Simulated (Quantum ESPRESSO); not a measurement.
# Which phonons couple to the electrons of Au

Gold (Au) in the cubic space group Fm3̄m, a = 4.045 Å. Computed with LDA in Quantum ESPRESSO: phonons by linear response on 4 × 4 × 4 wavevectors, at the computed lattice constants.

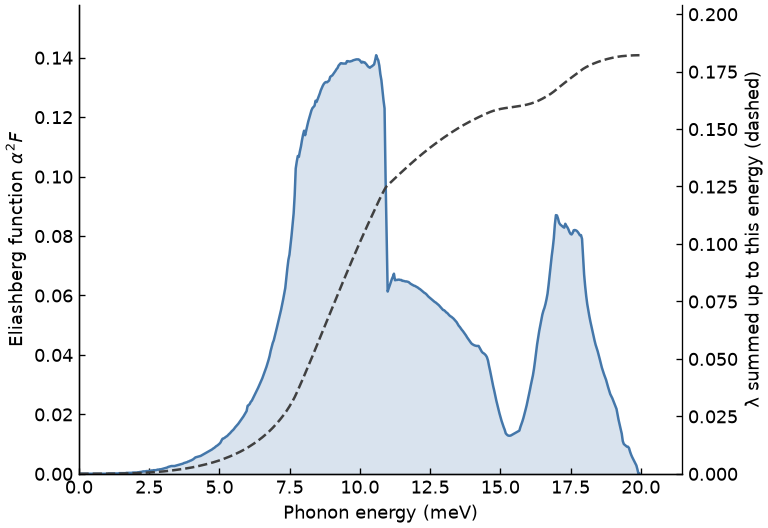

α²F counts the phonons at each energy, weighted by how strongly they scatter electrons at the Fermi level; λ is twice the integral of α²F(ω)/ω. The dashed line ends at λ = 0.18. Half of it comes from phonons under 9.7 meV. The logarithmic mean of the phonon energies, weighted by the coupling, is 9.8 meV.

Spin–orbit coupling is left out; with Au in the crystal it can change these values noticeably.

Wall times in the study that this comes from, which may hold more runs than are used here (LDA, Au, 1 atom, k-mesh 16×16×16, cutoff 40 Ry, q-mesh 4×4×4), on shared hosts:

| program | run | hardware | wall time |
| --- | --- | --- | --- |
| Quantum ESPRESSO's ph.x | phonons by linear response | 4 MPI ranks of Arm Neoverse V1 | 22 min |
| Quantum ESPRESSO's matdyn.x | phonon density of states, Eliashberg function | 1 thread of Arm Neoverse V1 | 23 s |

Each time is that of one step. Some steps read the files of earlier runs, which need not all be listed here.

[This study's Quantum ESPRESSO runs used version 7.5.]
